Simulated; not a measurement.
**TiAl: 6 runs along one coordinate**

System: TiAl (2 atoms in the cell).
Method: Kohn-Sham DFT of a periodic cell, LDA, built-in PAW, no spin polarisation.

The 6 runs differ only in the geometry, by an even scaling of the cell at fixed fractional positions. The structure derives from an entry of the Crystallography Open Database.

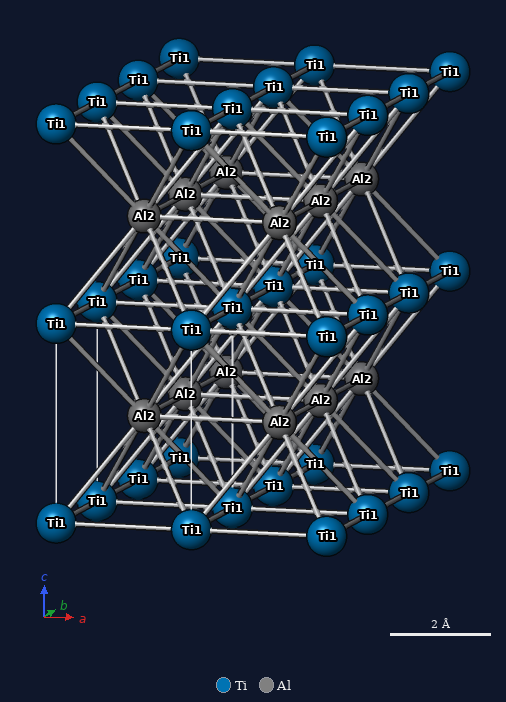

Figure 1. The structure of run 4 (ball-and-stick view of the cell of the calculation, repeated 2 × 3 × 2, seen slightly off an axis; atoms are numbered from 1 in the order of the input).

## Input of run 4
```yaml
crystal:
  lattice:
    - [2.8373, 0.0, 0.0]
    - [0.0, 2.8373, 0.0]
    - [0.0, 0.0, 4.0591]
  atoms:
    - { symbol: Ti, position: [0.0, 0.0, 0.0] }
    - { symbol: Al, position: [0.5, 0.5, 0.5] }
hamiltonian:
  xc: lda
  pseudopotentials: { kind: paw }
kpoints:
  mp_grid: { grid: [9, 9, 7] }
scf:
  occupations: { method: fermi_dirac, width: 0.05 }
output:
  forces: true
  stress: true
  eigenvalues: true
```

Command:
```bash
dft run input.yaml --threads 2 --pin off --max-ram 5632MiB --backend cpu --events-out ev --progress --plain --runs-dir out
```

Run 2 differs from it as follows:
```diff
-    - [2.8373, 0.0, 0.0]
-    - [0.0, 2.8373, 0.0]
-    - [0.0, 0.0, 4.0591]
+    - [2.7989534074, 0.0, 0.0]
+    - [0.0, 2.7989534074, 0.0]
+    - [0.0, 0.0, 4.0042405724]
```

## Results, with one run withheld

```csv
run,volume per atom (Å³),"free energy per atom, from the lowest run given (meV)",pressure (GPa)
1,15.358,0.00,−0.37
2,15.685,?,?
3,16.012,11.75,−5.21
4,16.338,24.52,−7.28
5,16.665,41.29,−9.14
6,16.992,61.66,−10.81
```

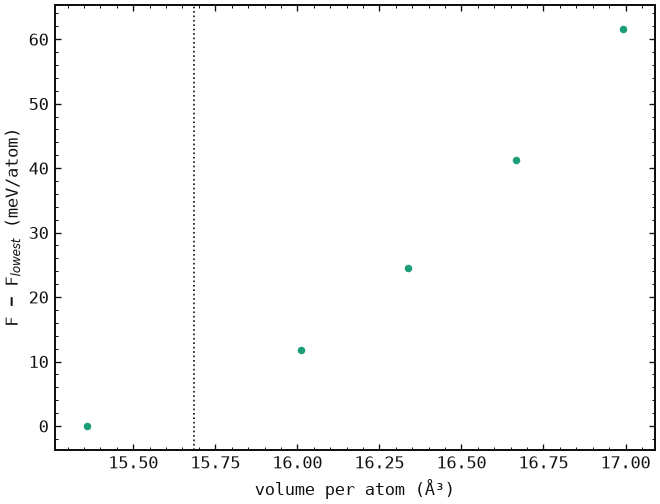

Figure 2. Free energy per atom of the runs given; the dotted line marks run 2.

Fit the runs given and predict run 2.

A cubic polynomial in V^(−2/3) (the Birch–Murnaghan form), fitted to the 5 runs given, misses them by at most 0.01 meV per atom. With x = V^(−2/3) − 0.15583 Å⁻², it reads F = 20.928 − 6628.1 x + 5.2224e+05 x² + 2.1018e+05 x³ (meV per atom). At run 2 it gives 3.40 meV per atom, and the run itself gives 3.41. The slope of the fit gives a pressure −dF/dV of −2.92 GPa there, and the run prints −2.92 GPa. The fit has no minimum inside this range.

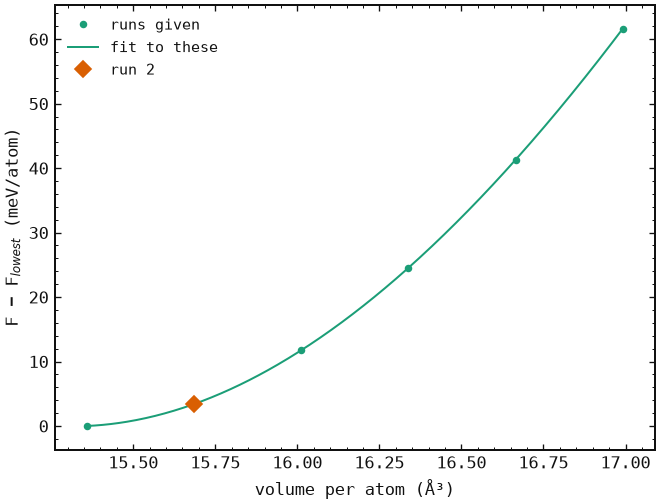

Figure 3. The fit and the withheld run.

## Output, shortened to warnings, some set-up lines, iterations and results (run 2)
```
Basis set: ecut = 420 eV, 617 PW (Γ)
Symmetry: 16 space group operations
k-points: 60 of 567
Initial density: superposition of atomic densities (neutral atoms: chi_scale 0, normalization atom), corrected by the library's trained network
[...]
SCF iter   1: F=—  HF=-2964.022651 eV  |F-HF|=—  |Δ(HF+E_count)|=         —  Δρ=5.96e-3  dr2=1.51e-2  ethr=1.77e-3  ⟨swp⟩=5.0  Hψ=3675  notcnv=0
SCF iter   2: F=—  HF=-2964.021266 eV  |F-HF|=—  |Δ(HF+E_count)|=   1.38e-3  Δρ=4.03e-3  dr2=9.24e-3  ethr=1.01e-4  ⟨swp⟩=1.9  Hψ=1298  notcnv=0
SCF iter   3: F=—  HF=-2964.019533 eV  |F-HF|=—  |Δ(HF+E_count)|=   1.73e-3  Δρ=4.64e-4  dr2=3.15e-5  ethr=6.16e-5  ⟨swp⟩=1.9  Hψ=841  notcnv=0
SCF iter   4: F=—  HF=-2964.019541 eV  |F-HF|=—  |Δ(HF+E_count)|=   8.12e-6  Δρ=9.87e-5  dr2=2.95e-6  ethr=2.10e-7  ⟨swp⟩=2.5  Hψ=1135  notcnv=0
SCF iter   5: F=-2964.019541 eV  HF=-2964.019541 eV  |F-HF|=2.55e-8  |Δ(HF+E_count)|=   1.22e-7  Δρ=1.87e-5  dr2=6.48e-8  ethr=1.97e-8  ⟨swp⟩=2.1  Hψ=855  notcnv=0
SCF iter   6: F=-2964.019541 eV  HF=-2964.019541 eV  |F-HF|=9.47e-10  |Δ(HF+E_count)|=   3.05e-9  Δρ=2.16e-6  dr2=1.55e-9  ethr=4.32e-10  ⟨swp⟩=1.8  Hψ=2278  notcnv=0
SCF 1 converged in 6 iterations: F = -2964.019541 eV  dr2 = 1.55e-9
SCF converged after 6 iterations
Free energy (F): -2964.019541 eV
Harris-Foulkes:  -2964.019541 eV  (|F-HF|=9.47e-10)
Internal energy: -2964.002478 eV  (E = F + TS)
E sigma→0 (E₀):  -2964.011009 eV
Entropy (-TS):   -0.017063 eV (-8.532 meV/atom)
Fermi energy:    11.142565 eV
--- Per-component energies (eV) ---
  E_band       = -159.039231
  E_kinetic    = 297.623903
  E_local      = -1063.201226  (includes V_loc(G=0)·N_el)
  E_nonlocal   = 23.860935
  E_hartree    = 455.656204
  E_xc         = -136.881516
  E_vxc        = -152.067550  (∫ρ·V_xc dr)
  E_paw        = -1443.016724  (= ΣΔE_a)
  E_vpaw       = -176.567057  (= ΣTr[D̂ρ^β])
  E_aug_tail   = 0.000103  (compensation charges beyond the density's cutoff)
  E_ewald      = -1098.425823
  E_core_change = 0.381667  (= ΣΔE_core)
  E_smearing   = -0.017063  (= −TS)
  E_closure    = 0.000000  (closes the sum)
  Σ components = -2964.019541   (vs F -2964.019541, Δ=0.00e0)
--- Forces (eV/Å), atoms counted from 1 ---
  atom   1  Ti    -0.00000000     0.00000000     0.00000000
  atom   2  Al    -0.00000000    -0.00000000     0.00000000
  max |Σ_I F_I| component: 4.93e-32 eV/Å
--- Stress (GPa, compression-positive) ---
       -3.234574       0.000000       0.000000
        0.000000      -3.234574       0.000000
        0.000000       0.000000      -2.291810
  P = ⅓ Tr σ = -2.9203 GPa (-29.203 kbar)
```

Timing: 6 timed runs behind this (LDA single point; inputs of 2 atoms) needed 0.79 to 0.81 s of wall time each (median 0.8 s), on 2 threads of Arm Neoverse V1. The hosts were shared, so the times are rough. The program was a development build.
